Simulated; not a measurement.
**How the geometry moves the gap of BAs (F-43m)**

Wanted: the change of the gap of BAs (F-43m) on relaxing cell and ions.

Program: an electronic-structure code. Level of theory: PBE, HSE06 and G0W0, plane waves, PAW. Results are calculated unless marked as measured.

**What was measured.**

- Gap 1.82 eV: indirect gap from Tauc plot of optical absorption; UV-visible absorption, indirect Tauc plot; 300 K; bulk crystal (three thin as-grown single crystals with the same absorption edge) (“Photoluminescence mapping and time-domain thermo-photoluminescence for rapid imaging and measurement of thermal conductivity of boron arsenide”, 2019, arxiv:1910.07149).

- Gap 4.12 eV: direct gap from square of absorption coefficient, average of two samples; spectroscopic ellipsometry; 300 K; bulk crystal (CVT-grown opaque bulk crystals) (“Optical properties of cubic boron arsenide”, 2019, arxiv:1911.04914).

- Gap 2.02 eV: indirect gap from square root of absorption coefficient, average of three samples; transmission and reflection spectroscopy; 300 K; bulk crystal (CVT-grown platelets about 10 um thick) (“Optical properties of cubic boron arsenide”, 2019, arxiv:1911.04914).

Most raw output is cut from this account.

## (1) Set-up

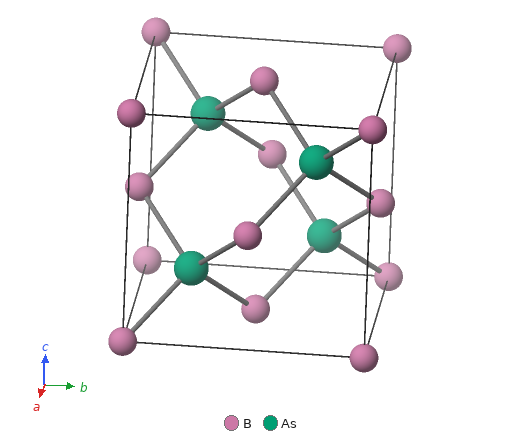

The starting structure, seen slightly off an axis (boron pink, arsenic teal). This picture shows the conventional cell, with its axes. Bonds to atoms that aren't drawn are left out. Some periodic images of atoms are drawn too.

Coordinates:

```cif
data_structure
_symmetry_space_group_name_H-M 'F-43m'
_symmetry_Int_Tables_number 216
_cell_length_a 4.7770
_cell_length_b 4.7770
_cell_length_c 4.7770
_cell_angle_alpha 90.000
_cell_angle_beta 90.000
_cell_angle_gamma 90.000
_cell_volume 109.01
loop_
_atom_site_label
_atom_site_type_symbol
_atom_site_symmetry_multiplicity
_atom_site_Wyckoff_symbol
_atom_site_fract_x
_atom_site_fract_y
_atom_site_fract_z
_atom_site_occupancy
B1 B 4 a 0.00000 0.00000 0.00000 1
As1 As 4 d 0.25000 0.25000 0.75000 1
```

The cell and positions come from the Crystallography Open Database and are kept as given unless a step says otherwise. The default PAW set here is soft_2. Its files were made with PBE.

## (2) PBE bands at the given cell

Levels along a band path, at the cheap level, show where the edges lie and whether the meshes to come will hold them.

This step: DFT, PBE, plane waves, PAW.

input.yaml reads:

```yaml
crystal:
  lattice:
    - [0.0, 2.3885, 2.3885]
    - [2.3885, 0.0, 2.3885]
    - [2.3885, 2.3885, 0.0]
  atoms:
    - { symbol: B, position: [0.0, 0.0, 0.0] }
    - { symbol: As, position: [0.25, 0.25, 0.25] }
kpoints:
  mp_grid: { grid: [8, 8, 8] }
  band_path:
    path:
      - [[0.0, 0.0, 0.0], [-0.5, -0.5, 0.0], [-0.375, -0.375, 0.25]]
      - [[-0.375, 0.0, 0.375], [0.0, 0.0, 0.0], [0.0, 0.0, 0.5], [-0.5, -0.25, 0.25], [-0.5, -0.5, 0.0]]
    npoints: 10
hamiltonian:
  xc: pbe
scf:
  occupations: { method: fermi_dirac, width: 0.02 }
  n_extra_bands: 4
output:
  eigenvalues: true
  write_density: true
  write_potential: true
  elf: true
  volumetric_format: npy
```

Run with:

```console
$ dft run input.yaml --threads 3 --pin off --max-ram 92160MiB --backend cuda --events-out ev --progress --plain --runs-dir out --devices 1 --max-vram 13GiB  # rebuilt from the run's record
```

It took 6.1 s on 1 × NVIDIA H100 80GB HBM3 (shared by 6 runs) with 3 threads of AMD EPYC 7R13 (Zen 3), shared host; peak memory 0.9 GiB.

This step gave:

| Item | Value |
| --- | --- |
| filled bands | 9 |
| gap | 1.184 eV |
| valence top at | Γ |
| conduction bottom at | k = (-0.400, -0.400, 0.000) |
| least direct gap | 3.281 eV |

The gap is indirect, with the least direct gap 2.10 eV higher.

## (3) The relaxed cell

Cell and ions were relaxed with PBE; that run is not shown. It left this cell:

It takes space group F-43m (No. 216, cubic). Conventional cell: a = 4.809 Å, b = 4.809 Å, c = 4.809 Å, α = 90.00°, β = 90.00°, γ = 90.00°. B has 4 As at 2.08 Å nearest. As has 4 B at 2.08 Å nearest. Farther neighbours are not listed.

## (4) PBE at the relaxed cell

The cell differs from the one that the last finished run ended in (a 3.378 → 3.400 Å, b 3.378 → 3.400 Å, c 3.378 → 3.400 Å).

input.yaml, the sections that differ from step 2:

```yaml
crystal:
  lattice:
    - [0.0, 2.4044053323, 2.4044053323]
    - [2.4044053323, 0.0, 2.4044053323]
    - [2.4044053323, 2.4044053323, 0.0]
  atoms:
    - { symbol: B, position: [0.0, 0.0, 0.0] }
    - { symbol: As, position: [0.25, 0.25, 0.25] }
output:
  eigenvalues: true
# kpoints, hamiltonian, scf: as in step 2
```

The job ended after 2.8 s (1 × NVIDIA H100 80GB HBM3 (shared by 6 runs) with 3 threads; peak memory 0.88 GiB).

This step gave:

```yaml
gap: 1.204 eV
valence_top_at: Γ
conduction_bottom_at: k = (-0.400, -0.400, 0.000)
least_direct_gap: 3.256 eV
```

The gap is indirect, with the least direct gap 2.05 eV higher.

## (5) HSE06 at the relaxed cell

The screened hybrid is the usual rung above semilocal functionals: a quarter of exact exchange, cut off beyond a few ångström.

This step: DFT, HSE06, plane waves, PAW.

input.yaml, the sections that differ from step 4:

```yaml
kpoints:
  mp_grid: { grid: [6, 6, 6] }
  band_path:
    path:
      - [0.0, 0.0, 0.0]
      - [-0.5, -0.5, 0.0]
      - [-0.375, -0.375, 0.25]
      - [-0.375, 0.0, 0.375]
      - [0.0, 0.0, 0.5]
      - [-0.5, -0.25, 0.25]
      - [-0.4, -0.4, 0.0]
    npoints: 1
hamiltonian:
  xc: hse06
scf:
  occupations: { method: fixed }
  n_extra_bands: 4
# crystal, output: as in step 4
```

Elapsed: 12 s, on 1 × NVIDIA H100 80GB HBM3 (shared by 6 runs) with 3 threads; peak memory 1.1 GiB.

This step gave:

| Item | Value |
| --- | --- |
| gap | 1.848 eV |
| valence top at | Γ |
| conduction bottom at | k = (-0.400, -0.400, 0.000) |
| least direct gap | 4.091 eV |

The gap stands +0.64 eV against PBE.

## (6) G0W0 at the relaxed cell

G0W0 replaces the xc potential by the self-energy, built once from these orbitals. Only a window of levels is corrected, while the sums run over the empty bands that the input names.

This step: G0W0 on PBE, plane waves, PAW.

input.yaml reads:

```yaml
crystal:
  lattice:
    - [0.0, 2.4044053323, 2.4044053323]
    - [2.4044053323, 0.0, 2.4044053323]
    - [2.4044053323, 2.4044053323, 0.0]
  atoms:
    - { symbol: B, position: [0.0, 0.0, 0.0] }
    - { symbol: As, position: [0.25, 0.25, 0.25] }
kpoints:
  mp_grid: { grid: [6, 6, 6] }
hamiltonian:
  xc: pbe
scf:
  occupations: { method: fixed }
gw:
  n_empty_bands: 82
  ecut_chi: 120
  qp_bands: [v2, c2]
  qp_kpoints: band_edges
  screening: { model: contour_deformation }
```

The job ended after 14 s (1 × NVIDIA H100 80GB HBM3 (shared by 6 runs) with 3 threads; peak memory 1 GiB; 12 s of CPU time).

Numbers from this step:

| Item | Value |
| --- | --- |
| bands summed | 91 |
| RPA ε∞ on this mesh (eigenvalues) | 10.71, 10.71, 10.71 |
| plane waves in the screening matrix | 65 |
| G0W0 gap on the mesh | 1.887 eV |
| k of the valence top | 0, 0, 0 |
| k of the conduction bottom | 0, 0.3333, 0.3333 |
| starting gap on the mesh | 1.297 eV |
| least direct G0W0 gap on the computed points | 4.043 eV |

The gap on the mesh goes from 1.30 eV to 1.89 eV, a correction of +0.59 eV. Between the two edge states, bare exchange in place of the xc potential would open the gap by 5.47 eV, and correlation takes back 4.88 eV. The start differs from the 1.20 eV found before because this mesh misses an edge.

## (7) G0W0 at the given cell

input.yaml, the sections that differ from step 6:

```yaml
crystal:
  lattice:
    - [0.0, 2.3885, 2.3885]
    - [2.3885, 0.0, 2.3885]
    - [2.3885, 2.3885, 0.0]
  atoms:
    - { symbol: B, position: [0.0, 0.0, 0.0] }
    - { symbol: As, position: [0.25, 0.25, 0.25] }
gw:
  n_empty_bands: 81
  ecut_chi: 120
  qp_bands: [v2, c2]
  qp_kpoints: band_edges
  screening: { model: contour_deformation }
# kpoints, hamiltonian, scf: as in step 6
```

Run time: 13 s. Hardware: 1 × NVIDIA H100 80GB HBM3 (shared by 6 runs) with 3 threads; peak memory 1 GiB.

Numbers from this step:

| Property | Result |
| --- | --- |
| bands summed | 90 |
| RPA ε∞ on this mesh (eigenvalues) | 10.60, 10.60, 10.60 |
| plane waves in the screening matrix | 65 |
| G0W0 gap on the mesh | 1.872 eV |
| k of the valence top | 0, 0, 0 |
| k of the conduction bottom | 0, 0.3333, 0.3333 |
| starting gap on the mesh | 1.281 eV |
| least direct G0W0 gap on the computed points | 4.070 eV |

The gap on the mesh goes from 1.28 eV to 1.87 eV, a correction of +0.59 eV. Between the two edge states, bare exchange in place of the xc potential would open the gap by 5.49 eV, and correlation takes back 4.90 eV. The start differs from the 1.18 eV found before because this mesh misses an edge.

## (8) Together

G0W0 rows are gaps on the mesh, lowered by the amount that the mesh misses the start's edges, a rough step that assumes the same correction there.

```
   level  given cell (eV)  relaxed cell (eV)  change (eV)
     PBE             1.18               1.20        +0.02
   HSE06                -               1.85            -
G0W0@PBE             1.78               1.79        +0.02
```

## (9) Outcome

* volume change: +2.0 %
* PBE, given cell: 1.18 eV
* PBE, relaxed cell: 1.20 eV
* HSE06, relaxed cell: 1.85 eV
* G0W0@PBE, relaxed cell: 1.79 eV
* G0W0@PBE, given cell: 1.78 eV
* known limits: not at the basis limit; no spin-orbit coupling

**Reading.** Relaxation changes the volume by +2.0 % and the gap by +0.02 eV (PBE) and +0.02 eV (G0W0@PBE). Against experiment, by G0W0@PBE at the given cell: the gap of 1.78 eV lies −0.04 eV from the measured 1.82 eV (indirect, 300 K, 2019); the gap of 1.78 eV lies −0.24 eV from the measured 2.02 eV (indirect, 300 K, 2019). The calculation has static nuclei and no excitons; a measured gap holds zero-point and thermal motion, which mostly lowers it. Bands and cutoff are finite, so the gap is not at the basis limit. The miss can reach some tenths of an eV and take either sign; the mesh is an error of its own. The many-body steps are scalar-relativistic: spin-orbit coupling is not in them.

[Paths, hosts, dates, memory and timing lines, banners, echoed tables and standing remarks are left out of the program output.]

[Logs are printed without paths, hosts, clocks, repeated set-up lines and the standing remarks that a program may print on its own settings, such as how far it seeks lower states.]

[Runs of the session that timed out or met a known fault of the program may be left out.]

[Cells called generated may have been cut or substituted from an entry of the Crystallography Open Database or the Materials Project.]

[Hosts, paths, dates, database ids (printed as entryN), source tags and the programs' standing remarks are cut or masked in the printed files.]
